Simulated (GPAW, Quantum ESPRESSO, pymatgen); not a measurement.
# FeSe2 (Ferroselite): a ladder of relaxations against experiment

A determination of FeSe2 (Ferroselite) (doi:10.3390/cryst8070289, 2018; from the Crystallography Open Database) has the symmetry Pnnm by its coordinates and, in the standard setting, a = 4.8040 Å, b = 5.7810 Å, c = 3.5817 Å; the temperature isn't stated. Of 2 other database entries left by a screen for date, conditions and known doubts (one for each paper, copies merged, outliers from papers on other subjects dropped), 2 agree within 0.3 % on the edges; their volumes differ by 0.0 to +0.2 %. The paper may order the axes otherwise. The calculations give a static lattice, without the thermal and zero-point expansion that the measured cell holds, so a cell somewhat smaller than measured can be the better one. How near does each level of theory come, and at what cost?

Calculated with Quantum ESPRESSO 7.5; plane-wave DFT, scalar-relativistic, without spin-orbit coupling; levels PBEsol, vdW-DF-cx and PBEsol-D3(BJ), program as each step says.

### 1. Starting point

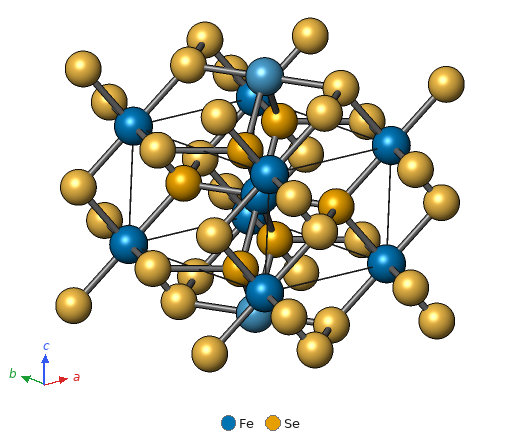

Start, viewed from a free direction; iron blue, selenium orange. Some periodic images of atoms are drawn too.

### 2. PBEsol, the base run (Quantum ESPRESSO, GBRV 1.5 ultrasoft)

The work starts with PBEsol at the base settings of this series. The cutoff is 544 eV.

Input file pw.in:

```
&control
  calculation = 'vc-relax'
  pseudo_dir = './'
  outdir = './tmp'
  disk_io = 'none'
  tstress = .true.
  tprnfor = .true.
  forc_conv_thr = 3.89e-04
  etot_conv_thr = 1.0e-4
  nstep = 60
/
&system
  ibrav = 0
  nat = 6
  ntyp = 2
  ecutwfc = 40
  ecutrho = 240
  occupations = 'smearing'
  smearing = 'fd'
  degauss = 0.00367
  nspin = 2
  starting_magnetization(1) = 0.60
/
&electrons
  conv_thr = 3.0e-08
  mixing_beta = 0.4
  electron_maxstep = 120
/
&ions
/
&cell
  press_conv_thr = 0.15
/
ATOMIC_SPECIES
  Fe 55.845 fe_pbesol_v1.5.uspp.F.UPF
  Se 78.971 se_pbesol_v1.uspp.F.UPF
CELL_PARAMETERS angstrom
  4.80400000 0.00000000 0.00000000
  0.00000000 5.78100000 0.00000000
  0.00000000 0.00000000 3.58170000
ATOMIC_POSITIONS crystal
  Fe 0.00000000 0.00000000 0.00000000
  Fe 0.50000000 0.50000000 0.50000000
  Se 0.21350000 0.36920000 0.00000000
  Se 0.78650000 0.63080000 0.00000000
  Se 0.71350000 0.13080000 0.50000000
  Se 0.28650000 0.86920000 0.50000000
K_POINTS automatic
  6 5 8 0 0 0
```

Launch:

```sh
$ OMP_NUM_THREADS=1 mpirun -n 8 pw.x -nk 8 -in pw.in > pw.x.log
```

The program printed:

```text
Program PWSCF v.7.5 starts

     This program is part of the open-source Quantum ESPRESSO suite
     for quantum simulation of materials; please cite
         "P. Giannozzi et al., J. Phys.:Condens. Matter 21 395502 (2009);
         "P. Giannozzi et al., J. Phys.:Condens. Matter 29 465901 (2017);
         "P. Giannozzi et al., J. Chem. Phys. 152 154105 (2020);
          URL
     in publications or presentations arising from this work. More details at

     Parallel version (MPI & OpenMP), running on       8 processor cores
     Number of MPI processes:                 8
     Threads/MPI process:                     1

     MPI processes distributed on     1 nodes
     139572 MiB available memory on the printing compute node when the environment starts

     Current dimensions of program PWSCF are:
     Max number of different atomic species (ntypx) = 10
     Max number of k-points (npk) =  40000
     Max angular momentum in pseudopotentials (lmaxx) =  4
     Message from routine setup:
     using ibrav=0 with symmetry is DISCOURAGED, use correct ibrav instead

     K-points division:     npool     =       8
     Subspace diagonalization in iterative solution of the eigenvalue problem:
     a serial algorithm will be used

     G-vector sticks info
     --------------------
     sticks:   dense  smooth     PW     G-vecs:    dense   smooth      PW
     Sum        1893    1263    385                42117    22961    3835

     Using Slab Decomposition

     bravais-lattice index     =            0
     lattice parameter (alat)  =       9.0782  a.u.
     unit-cell volume          =     671.2616 (a.u.)^3
     number of atoms/cell      =            6
     number of atomic types    =            2
     number of electrons       =        56.00
     number of Kohn-Sham states=           34
     kinetic-energy cutoff     =      40.0000  Ry
     charge density cutoff     =     240.0000  Ry
     scf convergence threshold =      3.0E-08
     mixing beta               =       0.4000
     number of iterations used =            8  plain     mixing
     energy convergence thresh.=      1.0E-04
     force convergence thresh. =      3.9E-04
     press convergence thresh. =      1.5E-01
     Exchange-correlation= SLA  PW   PSX  PSC
                           (   1   4  10   8   0   0   0)
     nstep                     =           60

     celldm(1)=   9.078244  celldm(2)=   0.000000  celldm(3)=   0.000000
     celldm(4)=   0.000000  celldm(5)=   0.000000  celldm(6)=   0.000000

     crystal axes: (cart. coord. in units of alat)
               a(1) = (   1.000000   0.000000   0.000000 )
               a(2) = (   0.000000   1.203372   0.000000 )
               a(3) = (   0.000000   0.000000   0.745566 )

     reciprocal axes: (cart. coord. in units 2 pi/alat)
               b(1) = (  1.000000  0.000000  0.000000 )
               b(2) = (  0.000000  0.830998  0.000000 )
               b(3) = (  0.000000  0.000000  1.341263 )

     PseudoPot. # 1 for Fe read from file:
     ./fe_pbesol_v1.5.uspp.F.UPF
     Pseudo is Ultrasoft + core correction, Zval = 16.0
     Generated by new atomic code, or converted to UPF format
     Using radial grid of  861 points,  6 beta functions with:
                l(1) =   0
                l(2) =   0
                l(3) =   1
                l(4) =   1
                l(5) =   2
                l(6) =   2
     Q(r) pseudized with  8 coefficients,  rinner =    1.000   1.000   1.000
                                                       1.000   1.000

     PseudoPot. # 2 for Se read from file:
     ./se_pbesol_v1.uspp.F.UPF
     Pseudo is Ultrasoft + core correction, Zval =  6.0
     Generated by new atomic code, or converted to UPF format
     Using radial grid of  877 points,  6 beta functions with:
                l(1) =   0
                l(2) =   0
                l(3) =   1
                l(4) =   1
[...]
Q(r) pseudized with  8 coefficients,  rinner =    1.300   1.300   1.300
                                                       1.300   1.300

     atomic species   valence    mass     pseudopotential
     Fe               16.00    55.84500     Fe( 1.00)
     Se                6.00    78.97100     Se( 1.00)

     Starting magnetic structure
     atomic species   magnetization
     Fe              0.600
     Se              0.000

      8 Sym. Ops., with inversion, found ( 4 have fractional translation)

   Cartesian axes

     site n.     atom                  positions (alat units)
         1        Fe     tau(   1) = (   0.0000000   0.0000000   0.0000000  )
         2        Fe     tau(   2) = (   0.5000000   0.6016861   0.3727831  )
         3        Se     tau(   3) = (   0.2135000   0.4442850   0.0000000  )
         4        Se     tau(   4) = (   0.7865000   0.7590872   0.0000000  )
         5        Se     tau(   5) = (   0.7135000   0.1574011   0.3727831  )
         6        Se     tau(   6) = (   0.2865000   1.0459711   0.3727831  )

     number of k points=    60  Fermi-Dirac smearing, width (Ry)=  0.0037
     [... k-point list left out ...]

     Dense  grid:    42117 G-vectors     FFT dimensions: (  48,  54,  36)

     Smooth grid:    22961 G-vectors     FFT dimensions: (  40,  48,  30)

[...]
l(2) =   0
                l(3) =   1
                l(4) =   1
                l(5) =   2
                l(6) =   2
     Q(r) pseudized with  8 coefficients,  rinner =    1.300   1.300   1.300
                                                       1.300   1.300

     atomic species   valence    mass     pseudopotential
     Fe               16.00    55.84500     Fe( 1.00)
     Se                6.00    78.97100     Se( 1.00)

     Starting magnetic structure
     atomic species   magnetization
     Fe             -0.000
     Se              0.000

      8 Sym. Ops., with inversion, found ( 4 have fractional translation)

   Cartesian axes

     site n.     atom                  positions (alat units)
         1        Fe     tau(   1) = (   0.0000000   0.0000000   0.0000000  )
         2        Fe     tau(   2) = (   0.4912545   0.5918570   0.3689505  )
         3        Se     tau(   3) = (   0.2149189   0.4340544  -0.0000000  )
         4        Se     tau(   4) = (   0.7675901   0.7496596  -0.0000000  )
         5        Se     tau(   5) = (   0.7061734   0.1578026   0.3689505  )
         6        Se     tau(   6) = (   0.2763356   1.0259114   0.3689505  )

     number of k points=    60  Fermi-Dirac smearing, width (Ry)=  0.0037
     [... k-point list left out ...]

     Dense  grid:    40395 G-vectors     FFT dimensions: (  48,  54,  36)

     Smooth grid:    21951 G-vectors     FFT dimensions: (  36,  48,  30)

     Estimated max dynamical RAM per process >      89.23 MB

     Estimated total dynamical RAM >     575.78 MB

     Check: negative core charge=   -0.000009
     Generating pointlists ...

     Initial potential from superposition of free atoms

     starting charge      53.9997, renormalised to      56.0000
     Starting wfcs are   42 randomized atomic wfcs

[...]
per-process dynamical memory:    65.1 Mb

     Self-consistent Calculation

[...]
total energy              =    -673.81270452 Ry
[...]
iteration #  9     ecut=    40.00 Ry     beta= 0.40
     Davidson diagonalization with overlap
     ethr =  2.10E-09,  avg # of iterations =  6.3

     total cpu time spent up to now is      282.1 secs

     total energy              =    -673.81270586 Ry
     estimated scf accuracy    <       0.00000002 Ry

     total magnetization       =    -0.00 Bohr mag/cell
     absolute magnetization    =     0.00 Bohr mag/cell

     iteration # 10     ecut=    40.00 Ry     beta= 0.40
     Davidson diagonalization with overlap
     ethr =  3.24E-11,  avg # of iterations =  8.0

     total cpu time spent up to now is      287.4 secs

     total energy              =    -673.81270589 Ry
     estimated scf accuracy    <       0.00000010 Ry

     total magnetization       =    -0.00 Bohr mag/cell
     absolute magnetization    =     0.00 Bohr mag/cell

     iteration # 11     ecut=    40.00 Ry     beta= 0.40
     Davidson diagonalization with overlap
     ethr =  3.24E-11,  avg # of iterations =  3.6

     total cpu time spent up to now is      290.0 secs

     total energy              =    -673.81270591 Ry
     estimated scf accuracy    <          3.8E-09 Ry

     total magnetization       =    -0.00 Bohr mag/cell
     absolute magnetization    =     0.00 Bohr mag/cell

     iteration # 12     ecut=    40.00 Ry     beta= 0.40
     Davidson diagonalization with overlap
     ethr =  6.77E-12,  avg # of iterations =  1.3

     total cpu time spent up to now is      291.7 secs

     total energy              =    -673.81270591 Ry
     estimated scf accuracy    <          7.7E-10 Ry

     total magnetization       =    -0.00 Bohr mag/cell
     absolute magnetization    =     0.00 Bohr mag/cell

     iteration # 13     ecut=    40.00 Ry     beta= 0.40
     Davidson diagonalization with overlap
     ethr =  1.37E-12,  avg # of iterations =  4.3

     Magnetic moment per site  (integrated on atomic sphere of radius R)
[...]
atom   2 (R=0.200)  charge= 14.2432  magn= -0.0000
     atom   3 (R=0.200)  charge=  3.2466  magn=  0.0000
     atom   4 (R=0.200)  charge=  3.2466  magn=  0.0000
     atom   5 (R=0.200)  charge=  3.2466  magn=  0.0000
     atom   6 (R=0.200)  charge=  3.2466  magn=  0.0000

     total cpu time spent up to now is      294.2 secs

     End of self-consistent calculation
     [... eigenvalues left out ...]
     the Fermi energy is    12.0262 ev

!    total energy              =    -673.81270591 Ry
     estimated scf accuracy    <          7.5E-11 Ry
     smearing contrib. (-TS)   =      -0.00004300 Ry
     internal energy E=F+TS    =    -673.81266291 Ry

     The total energy is F=E-TS. E is the sum of the following terms:
     one-electron contribution =    -364.16797383 Ry
     hartree contribution      =     210.69424340 Ry
     xc contribution           =    -175.86505411 Ry
     ewald contribution        =    -344.47387837 Ry

     total magnetization       =    -0.00 Bohr mag/cell
     absolute magnetization    =     0.00 Bohr mag/cell

     convergence has been achieved in  13 iterations

     Forces acting on atoms (cartesian axes, Ry/au):

[...]
atom    2 type  1   force =     0.00000000    0.00000000   -0.00000000
     atom    3 type  2   force =    -0.00002626    0.00006875   -0.00000000
     atom    4 type  2   force =     0.00002626   -0.00006875   -0.00000000
     atom    5 type  2   force =    -0.00002626   -0.00006875    0.00000000
     atom    6 type  2   force =     0.00002626    0.00006875    0.00000000

     Total force =     0.000147     Total SCF correction =     0.000001

     Computing stress (Cartesian axis) and pressure

          total   stress  (Ry/bohr**3)                   (kbar)     P=        0.28
   0.00000155   0.00000000   0.00000000            0.23        0.00        0.00
   0.00000000   0.00000190   0.00000000            0.00        0.28        0.00
   0.00000000   0.00000000   0.00000224            0.00        0.00        0.33

     Message from routine punch:
     Nothing written, as per user request (disk_io='none')

     [... timings left out ...]
=------------------------------------------------------------------------------=
   JOB DONE.
=------------------------------------------------------------------------------=
```

The job ended after 4.9 min (8 MPI ranks of Arm Neoverse V2, shared host; peak memory 0.95 GiB).

The steps of the relaxation:

| step | energy less that of the first step (eV) | largest force (eV/Å) | volume (Å³) |
| --- | --- | --- | --- |
| 1 | 0.0000 | 0.3442 | 99.47 |
| 2 | -0.0796 | 0.2464 | 96.61 |
| 3 | -0.0961 | 0.1351 | 94.82 |
| 4 | -0.0980 | 0.1015 | 94.90 |
| 5 | -0.0999 | 0.0538 | 95.04 |
| 6 | -0.1008 | 0.0037 | 95.14 |
| 7 | -0.1008 | 0.0037 | 95.15 |
| 8 | -0.1008 | 0.0020 | 95.15 |
| 9 | -0.1008 | 0.0020 | 95.15 |
| 10 | -0.0986 | 0.0019 | 95.15 |

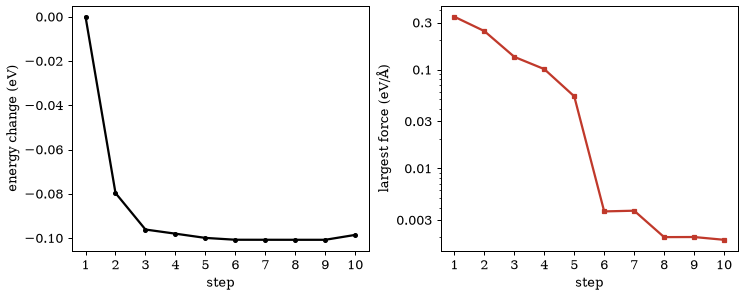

Energy and largest force along the relaxation.

| conventional cell, symmetrised | before | after | change |
| --- | --- | --- | --- |
| a (Å) | 4.804 | 4.720 | -1.7 % |
| b (Å) | 5.781 | 5.687 | -1.6 % |
| c (Å) | 3.582 | 3.545 | -1.0 % |
| volume (Å³/atom) | 16.58 | 15.86 | -4.3 % |

The atoms that moved most (Å, as changes of fractional coordinates times the final cell):

| atom | dx | dy | dz | length |
| --- | --- | --- | --- | --- |
| Se3 | 0.025 | -0.014 | 0.000 | 0.029 |
| Se6 | -0.025 | -0.014 | 0.000 | 0.029 |
| Se5 | 0.025 | 0.014 | 0.000 | 0.029 |
| Se4 | -0.025 | 0.014 | 0.000 | 0.029 |

The relaxed structure:

```
Fe Se
1.0
     4.71997    0.00000    0.00000
     0.00000    5.68656    0.00000
     0.00000    0.00000    3.54488
Fe Se
2 4
Direct
  0.00000 0.00000 0.00000
  0.50000 0.50000 0.50000
  0.21874 0.36669 0.00000
  0.78126 0.63331 0.00000
  0.71874 0.13331 0.50000
  0.28126 0.86669 0.50000
```

Quantum ESPRESSO ends a cell relaxation with one calculation on a basis chosen anew, whose energy isn't comparable with those of the walk. The program keeps the symmetry of the start, so no distortion to lower symmetry was tested.

Conventional cell: a = 4.7200 Å (-1.75 %), b = 5.6866 Å (-1.63 %), c = 3.5449 Å (-1.03 %); volume 15.858 Å³ an atom; the starting moments died out.

PBEsol: volume error -4.3 %.

(Continued in part 2 of 2.)

[Logs are printed without paths, hosts, clocks, repeated set-up lines and the standing remarks that a program may print on its own settings, such as how far it seeks lower states.]

[Hosts, paths, dates, database ids (printed as entryN), source tags and the programs' standing remarks are cut or masked in the printed files.]

[Quantum ESPRESSO's closing line is left out.]
